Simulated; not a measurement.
**GeCl$_{2}$: geometry relaxation**

The run: geometry relaxation of GeCl$_{2}$. Method and program: RKS PBE0-D4/def2-TZVP.

Figures and captions count atoms from 1; the log counts them from 0 in places.

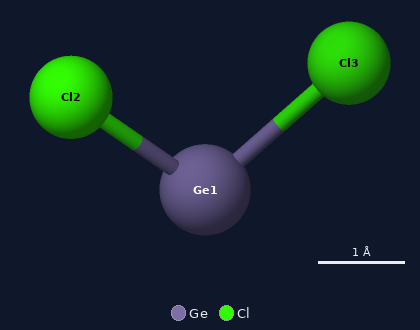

**Figure 1.** The input geometry (ball-and-stick view, seen at an oblique angle; atoms are numbered from 1 in the order of the input). Sticks mark near contacts. Bond lengths as drawn: Cl–Ge 2.18 to 2.25 Å.

### The input
```yaml
crystal:
  periodic: [false, false, false]
  atoms:
    - {symbol: Ge, position_ang: [-0.262879, -1.219755, -0.285444]}
    - {symbol: Cl, position_ang: [1.865208, -1.236055, 0.197740]}
    - {symbol: Cl, position_ang: [-0.291313, 0.571089, -1.648796]}
basis:
  gaussian: {orbitals: def2-TZVP}
hamiltonian: {xc: pbe0, dispersion: d4}
relax: {f_tol: 0.005, max_steps: 200}
```

Launch command:
```bash
dft run in.yaml --threads 4 --pin off --events-out ev --progress --plain --max-ram 9574MiB
```

### The program's output
```
Functional definition: PBE0
  name "PBE0"
  cite "Adamo & Barone, J. Chem. Phys. 110, 6158 (1999) doi:10.1063/1.478522"
  cite "Perdew, Burke & Ernzerhof, Phys. Rev. Lett. 77, 3865 (1996) doi:10.1103/PhysRevLett.77.3865"
  parent pbe
  parameter a = 0.25
  parameter kappa = 0.804
  parameter beta = 0.06672455060314922
  exchange = (1 - a)*pbe_x(kappa = kappa, mu = beta*pi^2/3) + a*exact_x
  correlation = pbe_c(beta = beta)
937 factors; their error is unknown
mean field evaluation 1: about -81549.6291 eV, gradient 2.4e1 eV
mean field evaluation 2: about -81547.5006 eV, gradient 4.0e1 eV
mean field evaluation 4: about -81550.9398 eV, gradient 1.0e0 eV
mean field evaluation 8: about -81551.2926 eV, gradient 5.2e-2 eV
mean field evaluation 16: about -81551.2926 eV, gradient 1.6e-5 eV
mean field -81551.29262581 eV, -2996.9547265471 hartree, gradient 1.6e-5 eV, S^2 0.000000; 0 other end points of the search recorded, 0 dependent functions left out
the calculation of the forces begins
reference -81551.29264878 eV, -2996.9547273912 hartree; 33, 33 occupied and 89, 89 virtual orbitals, 937 factors
relax step   1: F+E_penalty+E_count = -81551.37475815 eV  Δ(F+E_penalty+E_count) = +0.000e0 eV  max|allowed force component| = 7.004e-1 eV/Å  Δτ_max = 0.0000 Å  (27 SCF iters, accepted)
these checks for a lower state are left out or cut short: starts, cluster_reference, orbital_swaps, neighbouring_geometries, increment
937 factors; their error is unknown
mean field -81551.32188455 eV, -2996.9558017858 hartree, gradient 5.9e-5 eV, S^2 0.000000; 0 other end points of the search recorded, 0 dependent functions left out
the calculation of the forces begins
reference -81551.32190748 eV, -2996.9558026286 hartree; 33, 33 occupied and 89, 89 virtual orbitals, 937 factors
relax step   2: F+E_penalty+E_count = -81551.40411829 eV  Δ(F+E_penalty+E_count) = -2.936e-2 eV  max|allowed force component| = 1.679e-1 eV/Å  Δτ_max = 0.0330 Å  (26 SCF iters, accepted)
these checks for a lower state are left out or cut short: starts, cluster_reference, orbital_swaps, neighbouring_geometries, increment
937 factors; their error is unknown
mean field -81551.32363208 eV, -2996.9558660064 hartree, gradient 5.5e-5 eV, S^2 0.000000; 0 other end points of the search recorded, 0 dependent functions left out
the calculation of the forces begins
reference -81551.32365496 eV, -2996.9558668472 hartree; 33, 33 occupied and 89, 89 virtual orbitals, 937 factors
relax step   3: F+E_penalty+E_count = -81551.40608614 eV  Δ(F+E_penalty+E_count) = -1.968e-3 eV  max|allowed force component| = 2.140e-2 eV/Å  Δτ_max = 0.0156 Å  (27 SCF iters, accepted)
these checks for a lower state are left out or cut short: starts, cluster_reference, orbital_swaps, neighbouring_geometries, increment
937 factors; their error is unknown
mean field evaluation 32: about -81551.3237 eV, gradient 2.3e-5 eV
mean field -81551.32372376 eV, -2996.9558693754 hartree, gradient 5.5e-5 eV, S^2 0.000000; 0 other end points of the search recorded, 0 dependent functions left out
the calculation of the forces begins
reference -81551.32374665 eV, -2996.9558702167 hartree; 33, 33 occupied and 89, 89 virtual orbitals, 937 factors
relax step   4: F+E_penalty+E_count = -81551.40612861 eV  Δ(F+E_penalty+E_count) = -4.247e-5 eV  max|allowed force component| = 8.443e-4 eV/Å  Δτ_max = 0.0029 Å  (28 SCF iters, accepted)
```

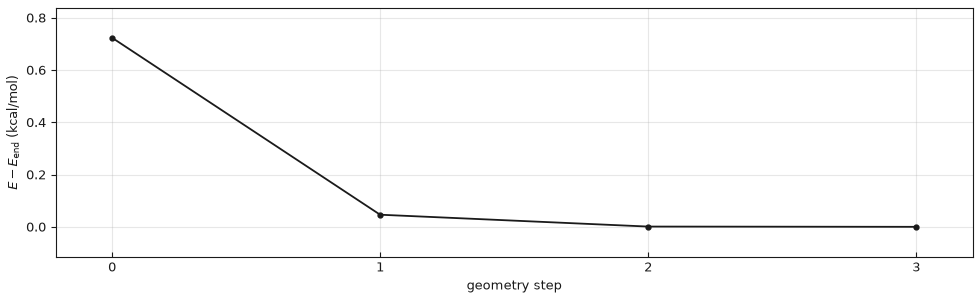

**Figure 2.** Progress of the relaxation, step by step (the first geometry is step 0 here and step 1 in the log).

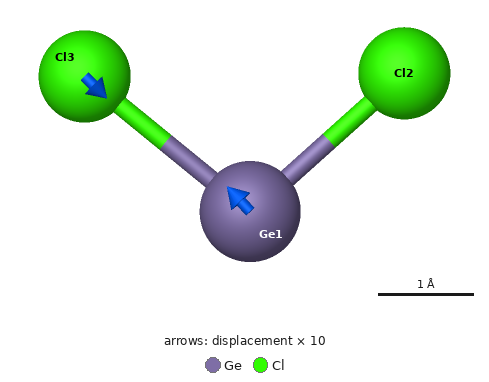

**Figure 3.** The starting structure with the displacements as blue arrows, magnified 10 times (ball-and-stick view, seen on its broad side). The two geometries are laid on each other by the best rigid fit. The energy falls by 0.72 kcal/mol in 3 geometry steps. Largest force component: 0.7 eV/Å at the start, 0.00084 eV/Å at the end. The largest move after the best rigid fit is that of Ge1, 0.036 Å. By element the largest moves are Ge 0.036 Å, Cl 0.033 Å. Among the contacts that change: Ge1–Cl3 2.251 → 2.182 Å. (Atoms are counted from 1 in the order of the input.)

```
937 factors; their error is unknown
mean field -81551.32372376 eV, -2996.9558693754 hartree, gradient 5.5e-5 eV, S^2 0.000000; 1 other end points of the search recorded, 0 dependent functions left out
the calculation of the forces begins
reference -81551.32374665 eV, -2996.9558702167 hartree; 33, 33 occupied and 89, 89 virtual orbitals, 937 factors
Total energy: -81551.40615150 eV, -2996.9588985391 hartree
Atom 0 at    -0.258255    -1.190489    -0.306598 Å, force     0.000357    -0.000254     0.000271 eV/Å
Atom 1 at     1.863428    -1.238427     0.199143 Å, force    -0.000844     0.000414    -0.000501 eV/Å
Atom 2 at    -0.294156     0.544195    -1.629045 Å, force     0.000487    -0.000161     0.000229 eV/Å
Dipole moment:    -0.308964    -0.249771     0.120914 e Å
```

### Trajectory as extended XYZ (Å, eV, eV/Å), 4 frames, from step=1 to step=4
```
3
Properties=species:S:1:pos:R:3:forces:R:3 step=1 energy=-81551.37476
Ge   -0.2629   -1.2198   -0.2854    0.1419   0.7004  -0.4994
Cl    1.8652   -1.2361    0.1977   -0.1082  -0.0364   0.0037
Cl   -0.2913    0.5711   -1.6488   -0.0337  -0.6640   0.4957
3
Properties=species:S:1:pos:R:3:forces:R:3 step=2 energy=-81551.40412
Ge   -0.2525   -1.1938   -0.3029   -0.0692   0.1547  -0.1325
Cl    1.8638   -1.2435    0.2030    0.0473   0.0132   0.0005
Cl   -0.3003    0.5525   -1.6367    0.0219  -0.1679   0.1320
3
Properties=species:S:1:pos:R:3:forces:R:3 step=3 energy=-81551.40609
Ge   -0.2592   -1.1907   -0.3066   -0.0017  -0.0164   0.0121
Cl    1.8624   -1.2368    0.1977    0.0079  -0.0050   0.0055
Cl   -0.2922    0.5428   -1.6275   -0.0063   0.0214  -0.0176
3
Properties=species:S:1:pos:R:3:forces:R:3 step=4 energy=-81551.40613
Ge   -0.2583   -1.1905   -0.3066    0.0004  -0.0003   0.0003
Cl    1.8634   -1.2384    0.1991   -0.0008   0.0004  -0.0005
Cl   -0.2942    0.5442   -1.6290    0.0005  -0.0002   0.0002
```

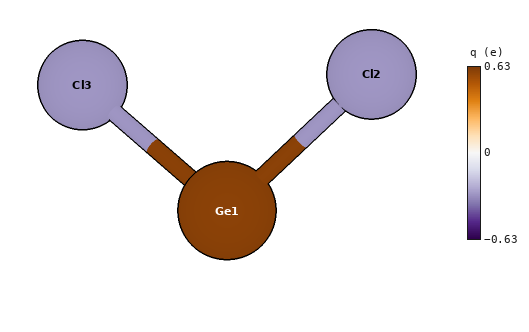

**Figure 4.** Mulliken charges, as the colour of each atom (ball-and-stick view, seen at a tilt; atoms are numbered from 1 in the order of the input; Mulliken charges depend strongly on the basis). By element: Ge +0.60 and Cl −0.30 e.

### Summary

| quantity | value |
| --- | --- |
| outcome | converged |
| total energy | −81551.4062 eV |
| mean-field energy | −81551.3237 eV |
| dispersion energy | −0.0824 eV |
| SCF solution under orbital rotations | stable |
| largest force (length of the vector) at the end | 0.001 eV/Å |
| dipole moment | 1.99 D |
| hardware | 4 threads of AMD EPYC, 31 GiB of memory available, shared host |
| wall time | 1.9 s (CPU time 6.7 s) |
| peak memory | 0.41 GiB |
